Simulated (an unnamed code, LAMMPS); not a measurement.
## Site preference of Al in place of B in glassy B2O3 (90 atoms)

Aim: make Al in place of B at several sites of glassy B2O3 (90 atoms), relax each, and compare their energies.

Program: the unnamed code. Level of theory: Kohn-Sham DFT, PBE, PAW (set soft_2), plane waves. Results are calculated unless marked as measured.

**1. Starting point**

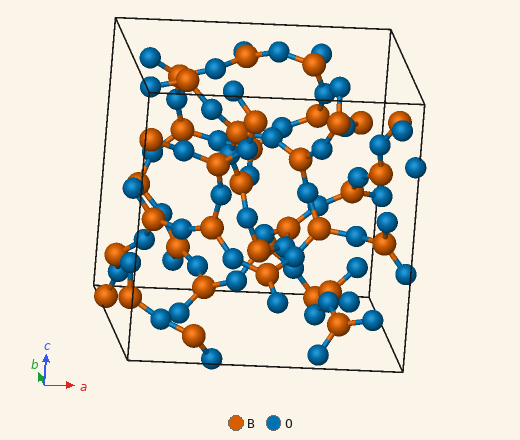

The cell as given, slightly off an axis (boron orange, oxygen blue). Bonds to atoms that aren't drawn are left out. Some periodic images of atoms are drawn too.

The cell holds 90 atoms: 36 B and 54 O. Cell: a = 10.252 Å, b = 10.252 Å, c = 10.252 Å, α = 90.0°, β = 90.0°, γ = 90.0°. 90 atoms (36 B, 54 O) placed at random at 1.93 g/cm³, melted at 3000 K for 20 ps at fixed volume with the Buckingham and Coulomb pair potential of Guillot and Sator (Geochim. Cosmochim. Acta 71, 1249 (2007)) with the boron terms of Wang et al. (J. Non-Cryst. Solids 498, 294 (2018)). Quenched from 3000 K to 300 K at 50 K/ps and fixed volume, held 10 ps at zero pressure, then minimised at fixed cell.

Limits known from the start: The quench rate of 50 K/ps is many orders above laboratory rates, so the cell is likely richer in defects and strain than a real sample. The network of bonds at the start is that of the classical potential that made the cell, and needn't be the one that DFT or experiment would give. Only the Γ point is sampled, in a cell whose shortest periodic width is 10 Å.

**2. Single point at the start**

A single point comes first, to see the forces before anything moves.

input.yaml reads:

```yaml
crystal:
  lattice:
    - [10.25153, 0.0, 0.0]
    - [0.0, 10.25153, 0.0]
    - [0.0, 0.0, 10.25153]
  atoms:
    - { symbol: B, position: [0.26028, 0.89491, 0.62177] }
    - { symbol: B, position: [0.30209, 0.24476, 0.44016] }
    - { symbol: B, position: [0.794, 0.92487, 0.0096] }
    - { symbol: B, position: [0.97024, 0.3761, 0.82566] }
    - { symbol: B, position: [0.86711, 0.71571, 0.46903] }
    - { symbol: B, position: [0.04073, 0.13805, 0.78718] }
    - { symbol: B, position: [0.64673, 0.71218, 0.32166] }
    - { symbol: B, position: [0.01474, 0.59551, 0.22883] }
    - { symbol: B, position: [0.6, 0.93021, 0.19875] }
    - { symbol: B, position: [0.39901, 0.04126, 0.89633] }
    - { symbol: B, position: [0.50317, 0.15628, 0.29905] }
    - { symbol: B, position: [0.23648, 0.0266, 0.09467] }
    - { symbol: B, position: [0.33342, 0.54203, 0.13613] }
    - { symbol: B, position: [0.10795, 0.83585, 0.42915] }
    - { symbol: B, position: [0.39534, 0.43327, 0.74713] }
    - { symbol: B, position: [0.50066, 0.80572, 0.58616] }
    - { symbol: B, position: [0.71305, 0.12407, 0.88238] }
    - { symbol: B, position: [0.69368, 0.26489, 0.44822] }
    - { symbol: B, position: [0.68367, 0.66031, 0.94972] }
    - { symbol: B, position: [0.21722, 0.77235, 0.8547] }
    - { symbol: B, position: [0.60796, 0.28167, 0.69858] }
    - { symbol: B, position: [0.44082, 0.55973, 0.52483] }
    - { symbol: B, position: [0.93425, 0.49673, 0.59806] }
    - { symbol: B, position: [0.51519, 0.49458, 0.29425] }
    - { symbol: B, position: [0.1989, 0.44561, 0.93038] }
    - { symbol: B, position: [0.29475, 0.16768, 0.69767] }
    - { symbol: B, position: [0.11591, 0.4362, 0.40981] }
    - { symbol: B, position: [0.91326, 0.12511, 0.4415] }
    - { symbol: B, position: [0.91447, 0.9622, 0.65842] }
    - { symbol: B, position: [0.01412, 0.76637, 0.02602] }
    - { symbol: B, position: [0.45537, 0.78692, 0.93551] }
    - { symbol: B, position: [0.78615, 0.50765, 0.14786] }
    - { symbol: B, position: [0.73068, 0.78853, 0.72482] }
    - { symbol: B, position: [0.79041, 0.24905, 0.09936] }
    - { symbol: B, position: [0.00925, 0.12472, 0.20187] }
    - { symbol: B, position: [0.26324, 0.78819, 0.2147] }
    - { symbol: O, position: [0.99699, 0.10359, 0.33636] }
    - { symbol: O, position: [0.70766, 0.92935, 0.11524] }
    - { symbol: O, position: [0.31575, 0.08007, 0.99773] }
    - { symbol: O, position: [0.06589, 0.43556, 0.90248] }
    - { symbol: O, position: [0.82455, 0.22877, 0.43598] }
    - { symbol: O, position: [0.76401, 0.37329, 0.14718] }
    - { symbol: O, position: [0.2248, 0.8535, 0.74616] }
    - { symbol: O, position: [0.7517, 0.74367, 0.40246] }
    - { symbol: O, position: [0.9046, 0.03816, 0.54533] }
    - { symbol: O, position: [0.64666, 0.30467, 0.56965] }
    - { symbol: O, position: [0.56054, 0.71272, 0.97743] }
    - { symbol: O, position: [0.98845, 0.01627, 0.75926] }
    - { symbol: O, position: [0.32108, 0.21479, 0.57273] }
    - { symbol: O, position: [0.33767, 0.72681, 0.90044] }
    - { symbol: O, position: [0.74837, 0.58325, 0.04031] }
    - { symbol: O, position: [0.60876, 0.81518, 0.66817] }
    - { symbol: O, position: [0.38396, 0.51792, 0.6406] }
    - { symbol: O, position: [0.03485, 0.44814, 0.51907] }
    - { symbol: O, position: [0.84098, 0.84909, 0.67278] }
    - { symbol: O, position: [0.4388, 0.46985, 0.18486] }
    - { symbol: O, position: [0.24324, 0.48749, 0.05129] }
    - { symbol: O, position: [0.91395, 0.4422, 0.72099] }
    - { symbol: O, position: [0.48526, 0.68844, 0.5169] }
    - { symbol: O, position: [0.2063, 0.33511, 0.40563] }
    - { symbol: O, position: [0.26453, 0.89862, 0.13422] }
    - { symbol: O, position: [0.4605, 0.47747, 0.41853] }
    - { symbol: O, position: [0.73738, 0.7042, 0.83204] }
    - { symbol: O, position: [0.16092, 0.91063, 0.53045] }
    - { symbol: O, position: [0.53276, 0.04497, 0.22655] }
    - { symbol: O, position: [0.66742, 0.18054, 0.76805] }
    - { symbol: O, position: [0.12102, 0.08541, 0.13558] }
    - { symbol: O, position: [0.1962, 0.79931, 0.33251] }
    - { symbol: O, position: [0.32246, 0.67142, 0.17848] }
    - { symbol: O, position: [0.37813, 0.18287, 0.34552] }
    - { symbol: O, position: [0.46378, 0.92209, 0.91466] }
    - { symbol: O, position: [0.7556, 0.99506, 0.89845] }
    - { symbol: O, position: [0.10145, 0.52685, 0.30847] }
    - { symbol: O, position: [0.50988, 0.3593, 0.75368] }
    - { symbol: O, position: [0.90823, 0.8519, 0.01967] }
    - { symbol: O, position: [0.0412, 0.69493, 0.1395] }
    - { symbol: O, position: [0.96178, 0.23968, 0.83296] }
    - { symbol: O, position: [0.16613, 0.16788, 0.7433] }
    - { symbol: O, position: [0.6061, 0.23167, 0.34893] }
    - { symbol: O, position: [0.38687, 0.10448, 0.77625] }
    - { symbol: O, position: [0.57514, 0.8149, 0.26734] }
    - { symbol: O, position: [0.62019, 0.58225, 0.28736] }
    - { symbol: O, position: [0.8691, 0.60664, 0.55159] }
    - { symbol: O, position: [0.90179, 0.18046, 0.13883] }
    - { symbol: O, position: [0.98478, 0.77826, 0.43764] }
    - { symbol: O, position: [0.10223, 0.7549, 0.92313] }
    - { symbol: O, position: [0.29142, 0.41888, 0.8333] }
    - { symbol: O, position: [0.71705, 0.1996, 0.99614] }
    - { symbol: O, position: [0.3925, 0.88872, 0.58869] }
    - { symbol: O, position: [0.88423, 0.55479, 0.23053] }
kpoints:
  mp_grid: { grid: [1, 1, 1] }
hamiltonian:
  xc: pbe
scf:
  occupations: { method: fixed }
output:
  forces: true
```

Started as:

```sh
$ dft run input.yaml --threads 4 --pin off --max-ram 8192MiB --backend cpu --events-out ev --progress --plain --runs-dir out
```

Numbers of over 12 decimals in the logs are rounded to 6 here.

Log:

```text
[...]
Pseudopotentials: kind: paw
Pseudopotential: B, paw, valence charge 3, recommended cutoff 420 eV (normal), B.paw
Pseudopotential: O, paw, valence charge 6, recommended cutoff 420 eV (normal), O.paw
[... 5 lines on functional and potentials left out ...]
Crystal: 90 atoms, lattice volume = 1077.373 Å³
Basis set: ecut = 420 eV, 21079 PW (Γ), exchange–correlation on 144×144×144 points (8 copies of the dense FFT grid, shifted against one another)
Bands: 306, of which v1, the nominal top of the filled ones, is band 216 counted from 1 (215 counted from 0)
Symmetry: 1 space group operations
Space group: P1 (ITA 1), of the structure as read, at distance tolerance 1.0e-4 Å
k-points: 1
[... 5 lines on functional and potentials left out ...]
Initial density: superposition of atomic densities (neutral atoms: chi_scale 0, normalization atom), corrected by the library's trained network
Initial wavefunctions: pseudopotential atomic-orbital guess
[...]
SCF iter   1: F=—  HF=-36320.802906 eV  |F-HF|=—  |Δ(HF+E_count)|=         —  Δρ=4.17e-3  dr2=1.48e-1  ethr=1.77e-3  ⟨swp⟩=6.0  Hψ=978  notcnv=0  defer=86
preconditioner: auto → Resta (q_TF=auto, 2.343 Å⁻¹)  ε∞=3.0  [insulator: Δε(μ)=4.813 eV  Ē_g=16.729 eV  n_scr=250 (ndim 8)  ℏωp=23.5 eV  f_vac=0.197  ε∞_Penn≈3.0]
SCF iter   2: F=—  HF=-36320.804611 eV  |F-HF|=—  |Δ(HF+E_count)|=   1.71e-3  Δρ=1.90e-3  dr2=2.32e-2  ethr=3.42e-5  ⟨swp⟩=3.0  Hψ=470  notcnv=0  defer=88
SCF iter   3: F=—  HF=-36320.812280 eV  |F-HF|=—  |Δ(HF+E_count)|=   7.67e-3  Δρ=7.26e-4  dr2=5.50e-3  ethr=5.37e-6  ⟨swp⟩=3.0  Hψ=386  notcnv=0  defer=62
automatic band count: iteration 3 solves 280 bands in place of 306: the levels show a gap, and the empty bands left out lie too high to hold charge; the band table lists the bands solved (type scf.n_extra_bands for more)
SCF iter   4: F=—  HF=-36320.813126 eV  |F-HF|=—  |Δ(HF+E_count)|=   8.46e-4  Δρ=1.85e-4  dr2=3.83e-4  ethr=1.27e-6  ⟨swp⟩=2.0  Hψ=374  notcnv=0  defer=62
SCF iter   5: F=—  HF=-36320.813189 eV  |F-HF|=—  |Δ(HF+E_count)|=   6.25e-5  Δρ=9.02e-5  dr2=7.36e-5  ethr=8.87e-8  ⟨swp⟩=2.0  Hψ=414  notcnv=0  defer=62
SCF iter   6: F=—  HF=-36320.814625 eV  |F-HF|=—  |Δ(HF+E_count)|=   1.44e-3  Δρ=2.54e-5  dr2=6.31e-6  ethr=1.70e-8  ⟨swp⟩=2.0  Hψ=440  notcnv=0  defer=62
SCF iter   7: F=—  HF=-36320.814627 eV  |F-HF|=—  |Δ(HF+E_count)|=   2.13e-6  Δρ=1.19e-5  dr2=1.27e-6  ethr=1.46e-9  ⟨swp⟩=2.0  Hψ=435  notcnv=0  defer=62
SCF iter   8: F=—  HF=-36320.814627 eV  |F-HF|=—  |Δ(HF+E_count)|=   4.82e-8  Δρ=3.88e-6  dr2=1.43e-7  ethr=2.94e-10  ⟨swp⟩=2.0  Hψ=436  notcnv=0  defer=62
SCF iter   9: F=-36320.814627 eV  HF=-36320.814627 eV  |F-HF|=3.80e-9  |Δ(HF+E_count)|=   3.10e-8  Δρ=9.82e-7  dr2=1.19e-8  ethr=2.31e-11  ⟨swp⟩=4.0  Hψ=789  notcnv=0
SCF 1 converged in 9 iterations: F = -36320.814627 eV  dr2 = 1.19e-8
[...]
SCF converged after 9 iterations
Free energy (F): -36320.814627 eV
Harris-Foulkes:  -36320.814627 eV  (|F-HF|=3.80e-9)
Internal energy: -36320.814627 eV  (E = F + TS)
E sigma→0 (E₀):  -36320.814627 eV
Fermi energy:    1.160770 eV
--- Per-component energies (eV) ---
[...]
Σ components = -36320.814627   (vs F -36320.814627, Δ=0.00e0)
--- Forces (eV/Å), atoms counted from 1 ---
  atom   1  B      0.30732449    -2.46903506    -0.13333100
  atom   2  B     -0.15537843     0.51905330     0.54596697
  atom   3  B     -0.58578351     0.27756007     0.78280972
  atom   4  B      2.65500097    -0.54361363    -1.70433634
[...]
atom  90  O     -0.15739916    -0.48087396    -0.02252515
  max |Σ_I F_I| component: 3.99e-5 eV/Å
```

Elapsed: 3.1 s, on 4 threads of Intel Xeon 6975P-C (Granite Rapids), shared host; peak memory 1.2 GiB; 11 s of CPU time.

The r.m.s. force at the start is 0.65 eV/Å.

**3. Relaxation**

With the cell held, the atoms are moved downhill towards a nearby minimum.

input.yaml reads:

```yaml
crystal:
  lattice:
    - [10.25153, 0.0, 0.0]
    - [0.0, 10.25153, 0.0]
    - [0.0, 0.0, 10.25153]
  atoms:
    [... the 90 atom lines of step 2 ...]
kpoints:
  mp_grid: { grid: [1, 1, 1] }
hamiltonian:
  xc: pbe
scf:
  occupations: { method: fixed }
output:
  forces: true
relax:
  f_tol: 0.05
  max_steps: 120
```

Log:

```text
[...]
Crystal: 90 atoms, lattice volume = 1077.373 Å³
Basis set: ecut = 420 eV, 21079 PW (Γ), exchange–correlation on 144×144×144 points (8 copies of the dense FFT grid, shifted against one another)
Bands: 306, of which v1, the nominal top of the filled ones, is band 216 counted from 1 (215 counted from 0)
Symmetry: 1 space group operations
[...]
k-points: 1
[...]
SCF iter   1: F=—  HF=-36320.802906 eV  |F-HF|=—  |Δ(HF+E_count)|=         —  Δρ=4.17e-3  dr2=1.48e-1  ethr=1.77e-3  ⟨swp⟩=6.0  Hψ=978  notcnv=0  defer=86
[...]
SCF iter   6: F=-36320.814625 eV  HF=-36320.814625 eV  |F-HF|=1.22e-7  |Δ(HF+E_count)|=   2.57e-5  Δρ=2.57e-5  dr2=6.43e-6  ethr=1.45e-8  ⟨swp⟩=4.0  Hψ=788  notcnv=0
SCF 1 converged in 6 iterations: F = -36320.814625 eV  dr2 = 6.43e-6
[...]
relax step   1: F+E_penalty+E_count = -36320.81462472 eV  Δ(F+E_penalty+E_count) = +0.000e0 eV  max|allowed force component| = 2.957e0 eV/Å  Δτ_max = 0.0000 Å  (6 SCF iters, dr2 threshold 6.25e-5 eV, accepted)
[... from here on, the SCF cycles and remarks between the steps are left out ...]
relax step   2: F+E_penalty+E_count = -36324.40370117 eV  Δ(F+E_penalty+E_count) = -3.589e0 eV  max|allowed force component| = 1.164e0 eV/Å  Δτ_max = 0.1942 Å  (6 SCF iters, dr2 threshold 1.00e-4 eV, accepted)
relax step   3: F+E_penalty+E_count = -36325.95382378 eV  Δ(F+E_penalty+E_count) = -1.550e0 eV  max|allowed force component| = 7.798e-1 eV/Å  Δτ_max = 0.1949 Å  (7 SCF iters, dr2 threshold 8.46e-5 eV, accepted)
relax step   4: F+E_penalty+E_count = -36326.87923623 eV  Δ(F+E_penalty+E_count) = -9.254e-1 eV  max|allowed force component| = 4.180e-1 eV/Å  Δτ_max = 0.2000 Å  (7 SCF iters, dr2 threshold 9.42e-5 eV, accepted)
relax step   5: F+E_penalty+E_count = -36327.52009153 eV  Δ(F+E_penalty+E_count) = -6.409e-1 eV  max|allowed force component| = 2.244e-1 eV/Å  Δτ_max = 0.2000 Å  (7 SCF iters, dr2 threshold 5.02e-5 eV, accepted)
relax step   6: F+E_penalty+E_count = -36328.00659387 eV  Δ(F+E_penalty+E_count) = -4.865e-1 eV  max|allowed force component| = 1.978e-1 eV/Å  Δτ_max = 0.2000 Å  (7 SCF iters, dr2 threshold 1.45e-5 eV, accepted)
relax step   7: F+E_penalty+E_count = -36328.28141345 eV  Δ(F+E_penalty+E_count) = -2.748e-1 eV  max|allowed force component| = 2.022e-1 eV/Å  Δτ_max = 0.2000 Å  (7 SCF iters, dr2 threshold 1.13e-5 eV, accepted)
relax step   8: F+E_penalty+E_count = -36328.48081021 eV  Δ(F+E_penalty+E_count) = -1.994e-1 eV  max|allowed force component| = 2.129e-1 eV/Å  Δτ_max = 0.2000 Å  (7 SCF iters, dr2 threshold 3.18e-5 eV, accepted)
relax step   9: F+E_penalty+E_count = -36328.59362107 eV  Δ(F+E_penalty+E_count) = -1.128e-1 eV  max|allowed force component| = 2.198e-1 eV/Å  Δτ_max = 0.1939 Å  (6 SCF iters, dr2 threshold 4.53e-5 eV, accepted)
relax step  10: F+E_penalty+E_count = -36328.59161376 eV  Δ(F+E_penalty+E_count) = +2.007e-3 eV  max|allowed force component| = 5.671e-1 eV/Å  Δτ_max = 0.1954 Å  (6 SCF iters, dr2 threshold 4.83e-5 eV, rejected (line search))
relax step  11: F+E_penalty+E_count = -36328.66499578 eV  Δ(F+E_penalty+E_count) = -7.137e-2 eV  max|allowed force component| = 1.204e-1 eV/Å  Δτ_max = 0.0953 Å  (9 SCF iters, accepted)
relax step  12: F+E_penalty+E_count = -36328.72752191 eV  Δ(F+E_penalty+E_count) = -6.253e-2 eV  max|allowed force component| = 9.892e-2 eV/Å  Δτ_max = 0.1000 Å  (7 SCF iters, dr2 threshold 4.35e-6 eV, accepted)
relax step  13: F+E_penalty+E_count = -36328.80105190 eV  Δ(F+E_penalty+E_count) = -7.353e-2 eV  max|allowed force component| = 1.345e-1 eV/Å  Δτ_max = 0.1454 Å  (7 SCF iters, dr2 threshold 2.94e-6 eV, accepted)
relax step  14: F+E_penalty+E_count = -36328.82354006 eV  Δ(F+E_penalty+E_count) = -2.249e-2 eV  max|allowed force component| = 3.963e-1 eV/Å  Δτ_max = 0.1950 Å  (7 SCF iters, dr2 threshold 1.22e-5 eV, accepted)
relax step  15: F+E_penalty+E_count = -36328.97051479 eV  Δ(F+E_penalty+E_count) = -1.470e-1 eV  max|allowed force component| = 1.600e-1 eV/Å  Δτ_max = 0.2000 Å  (6 SCF iters, dr2 threshold 1.00e-4 eV, accepted)
relax step  16: F+E_penalty+E_count = -36329.11109234 eV  Δ(F+E_penalty+E_count) = -1.406e-1 eV  max|allowed force component| = 1.698e-1 eV/Å  Δτ_max = 0.2000 Å  (7 SCF iters, dr2 threshold 4.17e-6 eV, accepted)
relax step  17: F+E_penalty+E_count = -36329.21706106 eV  Δ(F+E_penalty+E_count) = -1.060e-1 eV  max|allowed force component| = 1.905e-1 eV/Å  Δτ_max = 0.2000 Å  (7 SCF iters, dr2 threshold 4.70e-6 eV, accepted)
relax step  18: F+E_penalty+E_count = -36329.28785515 eV  Δ(F+E_penalty+E_count) = -7.079e-2 eV  max|allowed force component| = 7.575e-2 eV/Å  Δτ_max = 0.2000 Å  (7 SCF iters, dr2 threshold 3.63e-5 eV, accepted)
relax step  19: F+E_penalty+E_count = -36329.32195979 eV  Δ(F+E_penalty+E_count) = -3.410e-2 eV  max|allowed force component| = 7.792e-2 eV/Å  Δτ_max = 0.2000 Å  (10 SCF iters, accepted)
relax step  20: F+E_penalty+E_count = -36329.32218199 eV  Δ(F+E_penalty+E_count) = -2.222e-4 eV  max|allowed force component| = 2.146e-1 eV/Å  Δτ_max = 0.2000 Å  (9 SCF iters, accepted)
relax step  21: F+E_penalty+E_count = -36329.35428223 eV  Δ(F+E_penalty+E_count) = -3.210e-2 eV  max|allowed force component| = 5.657e-2 eV/Å  Δτ_max = 0.2000 Å  (6 SCF iters, dr2 threshold 4.60e-5 eV, accepted)
relax step  22: F+E_penalty+E_count = -36329.37565837 eV  Δ(F+E_penalty+E_count) = -2.138e-2 eV  max|allowed force component| = 5.160e-2 eV/Å  Δτ_max = 0.2000 Å  (9 SCF iters, accepted)
relax step  23: F+E_penalty+E_count = -36329.38871100 eV  Δ(F+E_penalty+E_count) = -1.305e-2 eV  max|allowed force component| = 2.204e-1 eV/Å  Δτ_max = 0.1924 Å  (9 SCF iters, accepted)
relax step  24: F+E_penalty+E_count = -36329.34269132 eV  Δ(F+E_penalty+E_count) = +4.602e-2 eV  max|allowed force component| = 5.416e-1 eV/Å  Δτ_max = 0.1950 Å  (6 SCF iters, dr2 threshold 4.04e-5 eV, rejected (line search))
relax step  25: F+E_penalty+E_count = -36329.41109516 eV  Δ(F+E_penalty+E_count) = -2.238e-2 eV  max|allowed force component| = 9.210e-2 eV/Å  Δτ_max = 0.0975 Å  (8 SCF iters, accepted)
relax step  26: F+E_penalty+E_count = -36329.42515349 eV  Δ(F+E_penalty+E_count) = -1.406e-2 eV  max|allowed force component| = 1.012e-1 eV/Å  Δτ_max = 0.0999 Å  (8 SCF iters, accepted)
relax step  27: F+E_penalty+E_count = -36329.42933935 eV  Δ(F+E_penalty+E_count) = -4.186e-3 eV  max|allowed force component| = 2.737e-1 eV/Å  Δτ_max = 0.1487 Å  (9 SCF iters, accepted)
relax step  28: F+E_penalty+E_count = -36329.46499061 eV  Δ(F+E_penalty+E_count) = -3.565e-2 eV  max|allowed force component| = 1.515e-1 eV/Å  Δτ_max = 0.2000 Å  (6 SCF iters, dr2 threshold 7.49e-5 eV, accepted)
relax step  29: F+E_penalty+E_count = -36329.47473138 eV  Δ(F+E_penalty+E_count) = -9.741e-3 eV  max|allowed force component| = 1.193e-1 eV/Å  Δτ_max = 0.1006 Å  (7 SCF iters, dr2 threshold 7.03e-6 eV, accepted)
relax step  30: F+E_penalty+E_count = -36329.46252308 eV  Δ(F+E_penalty+E_count) = +1.221e-2 eV  max|allowed force component| = 2.611e-1 eV/Å  Δτ_max = 0.1432 Å  (7 SCF iters, dr2 threshold 4.36e-6 eV, rejected (line search))
relax step  31: F+E_penalty+E_count = -36329.47748139 eV  Δ(F+E_penalty+E_count) = -2.750e-3 eV  max|allowed force component| = 4.457e-2 eV/Å  Δτ_max = 0.0451 Å  (8 SCF iters, accepted)
SCF converged after 8 iterations
Free energy (F): -36329.477481 eV
[...]
Internal energy: -36329.477481 eV  (E = F + TS)
E sigma→0 (E₀):  -36329.477481 eV
Fermi energy:    0.646177 eV
[...]
--- Forces (eV/Å), atoms counted from 1 ---
  atom   1  B     -0.00430593    -0.00711319    -0.02357328
  atom   2  B     -0.00143134    -0.00217396     0.02539653
  atom   3  B      0.01382216     0.00003399    -0.01661793
  atom   4  B      0.01241999    -0.02711894     0.01837765
  atom   5  B     -0.00103704     0.01360310    -0.00735338
  atom   6  B     -0.01885361     0.00546570     0.01083497
  atom   7  B      0.00790528     0.00715714     0.00297056
  atom   8  B      0.00228698     0.00285520    -0.00412306
  atom   9  B      0.00571295     0.00447289     0.00019793
  atom  10  B     -0.01114742     0.02541020    -0.02042484
  atom  11  B      0.00688635     0.00370092     0.00262215
  atom  12  B      0.01332607     0.00445726    -0.01748628
  atom  13  B      0.00056639    -0.00408069     0.00327098
  atom  14  B     -0.00605213     0.00967545    -0.03910565
[...]
atom  89  O     -0.02159664     0.00448264    -0.00297763
  atom  90  O     -0.00767862    -0.00524827    -0.00762606
  max |Σ_I F_I| component: 2.14e-5 eV/Å
--- Relaxed structure (31 steps of the walk, 28 accepted, 0 SCFs on fresh bases) ---
  F+E_penalty+E_count = -36329.47748139 eV   max|allowed force component| = 4.457e-2 eV/Å
  atoms:
    - { symbol: B, position: [0.238695, 0.795631, 0.612604] }
    - { symbol: B, position: [0.278306, 0.247911, 0.404596] }
    - { symbol: B, position: [0.789036, 0.905263, 0.091614] }
    - { symbol: B, position: [1.093405, 0.397632, 0.790082] }
[...]
- { symbol: O, position: [0.850152, 0.550175, 0.178936] }
```

Elapsed: 81 s, on 4 threads; peak memory 1.2 GiB.

The relaxation converged after 31 steps, 8.66 eV below its start, with a largest force component of 0.045 eV/Å.

(Continued in part 2 of 3.)

[Logs are printed without paths, hosts, clocks, repeated set-up lines and the standing remarks that a program may print on its own settings, such as how far it seeks lower states.]

[Hosts, paths, dates, database ids (printed as entryN), source tags and the programs' standing remarks are cut or masked in the printed files.]
